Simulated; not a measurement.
LaNi4Rh: single-point calculation (part 1 of 2)

The run: single-point calculation of LaNi4Rh (Cmmm, 6 atoms in the cell). Method and program: DFT PBEsol, scalar-relativistic, plane waves, PAW, spin-polarised.

The structure derives from a Materials Project entry. Figures and captions count atoms from 1; the log counts them from 0 in places.

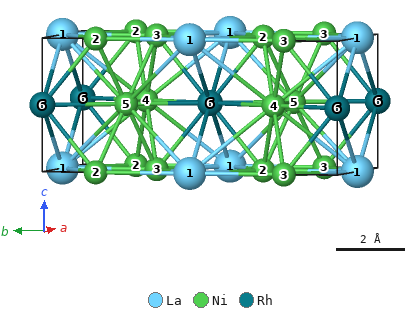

*The structure (ball-and-stick view of the cell 2 times as large as that of the calculation, set on its symmetry axes, seen at an oblique angle; atoms are numbered from 1 in the order of the input). An atom can appear more than once, as a periodic image.*

Input file:
```yaml
crystal:
  lattice:
    - [2.44837661, -4.53904442, 0.0]
    - [2.44837661, 4.53904442, 0.0]
    - [0.0, 0.0, 3.99538951]
  atoms:
    - { symbol: La, position: [0.5, 0.5, 0.0] }
    - { symbol: Ni, position: [0.18084578, 0.81915422, 0.0], spin: 0.8 }
    - { symbol: Ni, position: [0.81915422, 0.18084578, 0.0], spin: 0.8 }
    - { symbol: Ni, position: [0.0, 0.5, 0.5], spin: 0.8 }
    - { symbol: Ni, position: [0.5, 0.0, 0.5], spin: 0.8 }
    - { symbol: Rh, position: [0.0, 0.0, 0.5] }
basis:
  ecutwfc: 420
kpoints:
  mp_grid: { grid: [4, 4, 4] }
hamiltonian:
  xc: pbesol
scf:
  occupations: { method: gaussian, width: 0.1 }
  lower_state_search: "off"
output:
  forces: true
  stress: true
  eigenvalues: true
  populations: true
magnetization:
  spin_polarized: true
```

Run on 8 threads of Intel Xeon @ 2.50GHz (Skylake/Cascade Lake), 32 GiB of memory available, shared host.

Run as:
```bash
dft run input.yaml --threads 8 --pin off --max-ram 14336MiB --backend cpu --events-out ev --progress --plain --runs-dir out
```

Output:
```
La: projections on atomic orbitals take those of the free atom [Kr 4d10] 4f0 5s2 5p6 5d1 6s2, of charge +0.00 (hamiltonian.pseudopotentials.projection_atoms); the dataset's partial waves leave at most 1.9e-5 of an orbital's norm unspanned inside its sphere
Engine: dft, x86_64-unknown-linux-gnu
Pseudopotentials: kind: paw
Pseudopotential: La, paw, valence charge 11, recommended cutoff 420 eV (normal), La.paw
Pseudopotential: Ni, paw, valence charge 18, recommended cutoff 420 eV (normal), Ni.paw
Pseudopotential: Rh, paw, valence charge 17, recommended cutoff 420 eV (normal), Rh.paw
Functional definition: PBEsol
  exchange = pbesol_x
  correlation = pbesol_c
Crystal: 6 atoms, lattice volume = 88.804 Å³
Basis set: ecut = 420 eV, 1747 PW (Γ), exchange–correlation on 72×72×54 points (8 copies of the dense FFT grid, shifted against one another)
Bands: 62, of which v1, the nominal top of the filled ones, is band 50 counted from 1 (49 counted from 0)
Symmetry: 8 space group operations
Space group: Cmmm (ITA 65), of the structure as read, at distance tolerance 4.5e-5 Å
Magnetic group: BNS 65.481 (UNI 579), of the structure as read, at distance tolerance 4.5e-5 Å
k-points: 21 of 64
Non-local potential: La, projectors of the file, l = 0: 3, l = 1: 2, l = 2: 2, l = 3: 3
Non-local potential: Ni, projectors of the file, l = 0: 3, l = 1: 2, l = 2: 3, l = 3: 1
Non-local potential: Rh, projectors of the file, l = 0: 3, l = 1: 2, l = 2: 2, l = 3: 1
PAW form: soft (Blöchl's): semilocal exchange-correlation on the pseudo side does not see the compensation charge
PAW frozen core: La, regenerated for the run's functional, and the local potential with it (the file was generated under x = pbe(κ = 0.804, μ = 0.2195149727645171), c = pbe(β = 0.06672455060314922))
PAW frozen core: Ni, regenerated for the run's functional, and the local potential with it (the file was generated under x = pbe(κ = 0.804, μ = 0.2195149727645171), c = pbe(β = 0.06672455060314922))
PAW frozen core: Rh, regenerated for the run's functional, and the local potential with it (the file was generated under x = pbe(κ = 0.804, μ = 0.2195149727645171), c = pbe(β = 0.06672455060314922))
PAW one-centre angular grid: La, 590 points (default); XC on 64 Gauss nodes
PAW one-centre angular grid: Ni, 590 points (default); XC on 64 Gauss nodes
PAW one-centre angular grid: Rh, 590 points (default); XC on 64 Gauss nodes
Initial density: superposition of atomic densities (chi_scale 0.1, normalization cell, long waves kept (reshape's long-wave potential 0.00 eV rms))
Starting moments: Σ|m| = 3.2 μB on 4 of 6 sites
Initial wavefunctions: pseudopotential atomic-orbital guess
Functional: x = pbesol(κ = 0.804, μ = 0.12345679012345678), c = pbesol(β = 0.046)
SCF iter   1: F=—  HF=-35739.131810 eV  |F-HF|=—  |Δ(HF+E_count)|=         —  Δρ=2.20e-1 (↑1.60e-1 ↓2.20e-1)  dr2=2.29e2  dr2_m=3.20e0  M=0.575 μB ∫|m|=0.680 μB  β_m=0.30  ethr=3.10e-3  ⟨swp⟩=5.0  Hψ=7877  notcnv=0
preconditioner: auto → Kerker (q_TF=auto, 2.783 Å⁻¹)  [metal: Δε(μ)=0.010 eV  Ē_g=6.296 eV  σ=0.100 eV  W_gap=0.06  n_scr=28 (ndim 8)  ℏωp=30.0 eV  f_vac=0.000  D(μ)=6.16/eV (n_scr^D=70)]
spin=Collinear: Kerker preconditioning applied to the charge; magnetization (m = ρ↑ − ρ↓) channel mixes plain (no charge-response kernel on spin).
SCF iter   2: F=—  HF=-35724.382863 eV  |F-HF|=—  |Δ(HF+E_count)|=    1.47e1  Δρ=1.18e-1 (↑1.18e-1 ↓1.09e-1)  dr2=3.14e1  dr2_m=1.22e-1  M=1.723 μB ∫|m|=2.074 μB  β_m=0.30  ethr=3.10e-3  ⟨swp⟩=4.0  Hψ=6742  notcnv=0  defer=199
SCF iter   3: F=—  HF=-35721.853215 eV  |F-HF|=—  |Δ(HF+E_count)|=    2.53e0  Δρ=6.19e-2 (↑2.32e-2 ↓6.19e-2)  dr2=5.45e0  dr2_m=4.62e-1  M=1.134 μB ∫|m|=1.446 μB  β_m=0.30  ethr=3.10e-3  ⟨swp⟩=3.1  Hψ=5548  notcnv=0  defer=237
SCF iter   4: F=—  HF=-35721.610435 eV  |F-HF|=—  |Δ(HF+E_count)|=   2.43e-1  Δρ=2.86e-2 (↑1.82e-2 ↓2.86e-2)  dr2=1.04e0  dr2_m=1.84e-1  M=1.163 μB ∫|m|=1.545 μB  β_m=0.30  ethr=3.10e-3  ⟨swp⟩=2.0  Hψ=3494  notcnv=0  defer=255
SCF iter   5: F=—  HF=-35721.633343 eV  |F-HF|=—  |Δ(HF+E_count)|=   2.29e-2  Δρ=2.25e-2 (↑1.63e-2 ↓2.25e-2)  dr2=6.58e-1  dr2_m=1.14e-1  M=1.121 μB ∫|m|=1.490 μB  β_m=0.30  ethr=1.04e-3  ⟨swp⟩=2.2  Hψ=2948  notcnv=0  defer=255
SCF iter   6: F=—  HF=-35721.617105 eV  |F-HF|=—  |Δ(HF+E_count)|=   1.62e-2  Δρ=9.90e-3 (↑9.90e-3 ↓9.32e-3)  dr2=5.99e-2  dr2_m=6.21e-2  M=1.104 μB ∫|m|=1.482 μB  β_m=0.30  ethr=6.58e-4  ⟨swp⟩=2.6  Hψ=5099  notcnv=0  defer=233
Mixer restart at iter 6: flushing history
spin-set hold released at iteration 6 (site moments contracting): the magnetisation degrees of freedom join the quasi-Newton model from the next iteration; the mixer history was flushed
SCF iter   7: F=—  HF=-35721.620790 eV  |F-HF|=—  |Δ(HF+E_count)|=   3.68e-3  Δρ=8.84e-3 (↑8.84e-3 ↓8.15e-3)  dr2=5.58e-2  dr2_m=4.32e-2  M=1.068 μB ∫|m|=1.441 μB  β_m=0.57  ethr=5.99e-5  ⟨swp⟩=2.2  Hψ=3715  notcnv=0  defer=225
SCF iter   8: F=—  HF=-35721.643341 eV  |F-HF|=—  |Δ(HF+E_count)|=   2.26e-2  Δρ=1.45e-2 (↑1.13e-2 ↓1.45e-2)  dr2=3.72e-1  dr2_m=3.26e-2  M=0.981 μB ∫|m|=1.351 μB  β_m=0.13  ethr=5.58e-5  ⟨swp⟩=2.0  Hψ=4120  notcnv=0  defer=219  recentre
SCF iter   9: F=—  HF=-35721.622401 eV  |F-HF|=—  |Δ(HF+E_count)|=   2.09e-2  Δρ=7.10e-3 (↑6.36e-3 ↓7.10e-3)  dr2=2.64e-2  dr2_m=3.33e-2  M=1.015 μB ∫|m|=1.379 μB  β_m=0.22  ethr=5.58e-5  ⟨swp⟩=2.0  Hψ=3940  notcnv=0  defer=213
SCF iter  10: F=—  HF=-35721.627138 eV  |F-HF|=—  |Δ(HF+E_count)|=   4.74e-3  Δρ=5.36e-3 (↑5.36e-3 ↓2.18e-3)  dr2=9.08e-3  dr2_m=1.09e-2  M=0.864 μB ∫|m|=1.203 μB  β_m=0.30  ethr=2.64e-5  ⟨swp⟩=2.0  Hψ=4797  notcnv=0  defer=213
SCF iter  11: F=—  HF=-35721.628236 eV  |F-HF|=—  |Δ(HF+E_count)|=   1.10e-3  Δρ=2.43e-3 (↑2.43e-3 ↓2.30e-3)  dr2=2.09e-3  dr2_m=3.35e-3  M=0.691 μB ∫|m|=0.980 μB  β_m=0.60  ethr=9.08e-6  ⟨swp⟩=2.0  Hψ=4630  notcnv=0  defer=213
SCF iter  12: F=—  HF=-35721.632398 eV  |F-HF|=—  |Δ(HF+E_count)|=   4.16e-3  Δρ=2.21e-3 (↑1.29e-3 ↓2.21e-3)  dr2=1.71e-3  dr2_m=2.12e-3  M=0.546 μB ∫|m|=0.766 μB  β_m=0.61  ethr=2.09e-6  ⟨swp⟩=2.0  Hψ=4631  notcnv=0  defer=213
SCF iter  13: F=—  HF=-35721.635013 eV  |F-HF|=—  |Δ(HF+E_count)|=   2.61e-3  Δρ=1.53e-3 (↑1.53e-3 ↓1.46e-3)  dr2=4.38e-3  dr2_m=8.59e-4  M=0.366 μB ∫|m|=0.507 μB  β_m=0.90  ethr=1.71e-6  ⟨swp⟩=2.0  Hψ=4018  notcnv=0  defer=213
SCF iter  14: F=—  HF=-35721.636232 eV  |F-HF|=—  |Δ(HF+E_count)|=   1.22e-3  Δρ=1.88e-3 (↑1.88e-3 ↓1.03e-3)  dr2=5.96e-3  dr2_m=2.72e-4  M=0.227 μB ∫|m|=0.311 μB  β_m=0.92  ethr=1.71e-6  ⟨swp⟩=2.0  Hψ=3955  notcnv=0  defer=213
SCF iter  15: F=—  HF=-35721.636575 eV  |F-HF|=—  |Δ(HF+E_count)|=   3.44e-4  Δρ=1.74e-3 (↑1.16e-3 ↓1.74e-3)  dr2=4.71e-3  dr2_m=9.93e-5  M=0.117 μB ∫|m|=0.159 μB  β_m=0.71  ethr=1.71e-6  ⟨swp⟩=2.0  Hψ=4406  notcnv=0  defer=213
SCF iter  16: F=—  HF=-35721.636254 eV  |F-HF|=—  |Δ(HF+E_count)|=   3.21e-4  Δρ=1.06e-3 (↑7.08e-4 ↓1.06e-3)  dr2=1.79e-3  dr2_m=3.69e-5  M=0.067 μB ∫|m|=0.091 μB  β_m=0.85  ethr=1.71e-6  ⟨swp⟩=1.5  Hψ=2957  notcnv=0  defer=213
SCF iter  17: F=—  HF=-35721.636102 eV  |F-HF|=—  |Δ(HF+E_count)|=   1.52e-4  Δρ=3.59e-4 (↑3.59e-4 ↓2.85e-4)  dr2=2.54e-4  dr2_m=1.09e-5  M=0.029 μB ∫|m|=0.039 μB  β_m=0.77  ethr=1.71e-6  ⟨swp⟩=1.8  Hψ=3014  notcnv=0  defer=211
SCF iter  18: F=—  HF=-35721.636087 eV  |F-HF|=—  |Δ(HF+E_count)|=   1.54e-5  Δρ=1.17e-4 (↑1.14e-4 ↓1.17e-4)  dr2=2.94e-5  dr2_m=2.01e-6  M=0.009 μB ∫|m|=0.012 μB  β_m=0.89  ethr=2.54e-7  ⟨swp⟩=2.0  Hψ=3710  notcnv=0  defer=209
SCF iter  19: F=—  HF=-35721.636085 eV  |F-HF|=—  |Δ(HF+E_count)|=   2.10e-6  Δρ=4.24e-5 (↑4.24e-5 ↓2.49e-5)  dr2=3.22e-6  dr2_m=1.87e-7  M=0.001 μB ∫|m|=0.001 μB  β_m=0.88  ethr=2.94e-8  ⟨swp⟩=1.8  Hψ=3382  notcnv=0  defer=209
SCF iter  20: F=—  HF=-35721.636085 eV  |F-HF|=—  |Δ(HF+E_count)|=   1.59e-7  Δρ=1.86e-5 (↑1.49e-5 ↓1.86e-5)  dr2=6.09e-7  dr2_m=4.62e-8  M=0.000 μB ∫|m|=0.000 μB  β_m=0.94  ethr=3.22e-9  ⟨swp⟩=2.0  Hψ=3307  notcnv=0  defer=209
SCF iter  21: F=—  HF=-35721.636085 eV  |F-HF|=—  |Δ(HF+E_count)|=   1.88e-8  Δρ=1.35e-5 (↑9.03e-6 ↓1.35e-5)  dr2=3.63e-7  dr2_m=4.52e-9  M=-0.000 μB ∫|m|=0.000 μB  β_m=0.94  ethr=6.09e-10  ⟨swp⟩=1.7  Hψ=3012  notcnv=0  defer=209
SCF iter  22: F=—  HF=-35721.636085 eV  |F-HF|=—  |Δ(HF+E_count)|=   1.49e-8  Δρ=7.83e-6 (↑7.83e-6 ↓6.31e-6)  dr2=1.31e-7  dr2_m=7.80e-10  M=-0.000 μB ∫|m|=0.000 μB  β_m=0.78  ethr=3.63e-10  ⟨swp⟩=2.0  Hψ=3881  notcnv=0  defer=209
iter 23 did not close the SCF: its close was put off for a magnetic moment that had not settled (scf_convergence_deferred on its scf_iter line)
SCF iter  23: F=-35721.636085 eV  HF=-35721.636085 eV  |F-HF|=2.29e-8  |Δ(HF+E_count)|=   8.12e-9  Δρ=3.30e-6 (↑3.30e-6 ↓2.70e-6)  dr2=2.41e-8  dr2_m=2.31e-10  M=-0.000 μB ∫|m|=0.000 μB  β_m=0.89  ethr=1.00e-10  ⟨swp⟩=10.6  Hψ=9601  notcnv=0
SCF iter  24: F=-35721.636085 eV  HF=-35721.636085 eV  |F-HF|=3.78e-10  |Δ(HF+E_count)|=   2.00e-9  Δρ=5.46e-7 (↑5.46e-7 ↓4.73e-7)  dr2=4.12e-10  dr2_m=3.00e-11  M=-0.000 μB ∫|m|=0.000 μB  ethr=2.41e-11  ⟨swp⟩=2.0  Hψ=7437  notcnv=0
WARN: the starting moments were not kept: the SCF closed with an absolute magnetisation of 1.1e-5 μB, where they sum to 3.2 μB in size (4 sites). That is at most 0.1 of that sum. Measured as dr2_m measures the in/out step, that magnetisation stands 8.4e-11 eV from none, at or under the dr2_threshold of 1.0e-7 eV: it is no larger than a step whose dr2_m would equal this threshold. The system may hold no moment; this SCF shows only that its start led to no more than that. To try another start: raise the starting moments (crystal.atoms[].spin, magnetization.per_species, magnetization.initial_magnetization, or on a non-collinear deck that types none of these the spinor_matrix: blocks that start its atoms; where the total moment is fixed, keep their sum and leave initial_magnetization as it is; typed ones take the place of any that the run laid by itself, positive ones on a crystal's lanthanoids without a Hubbard term where scf.initial_density.shell_occupations: [] is typed) or, if the notice of its spin-set hold's release reads "site moments contracting" or "site moments show no strong build", lengthen the hold (scf.mixing.spin_hold: { on: { confirm: 4 } }). Each may lead to a state that holds a moment. A second SCF, from the converged charge density, with the starting moments and any scf.initial_density.shell_occupations laid on it anew, would have followed, and was not run: the deck does not ask for one (magnetization.retry_lost_moments is false, the default). To let it run, set magnetization.retry_lost_moments: true and run the deck again, where that key's refused combinations let it; where memory then withholds it, that run's warning says so.
SCF 1 converged in 24 iterations: F = -35721.636085 eV  dr2 = 4.12e-10
  greatest PAW one-centre occupation: 1.001 electrons in one spin orbital (limit 2), on the Ni atom at site 2 (counted from 0), in its partial waves of l = 1
```

Time and hardware: the PBEsol single point behind this (6 atoms in its input) took 4.9 s of wall time on 8 threads of Intel Xeon Platinum 8259CL (Skylake/Cascade Lake). The machine was shared, and the program was a development build.
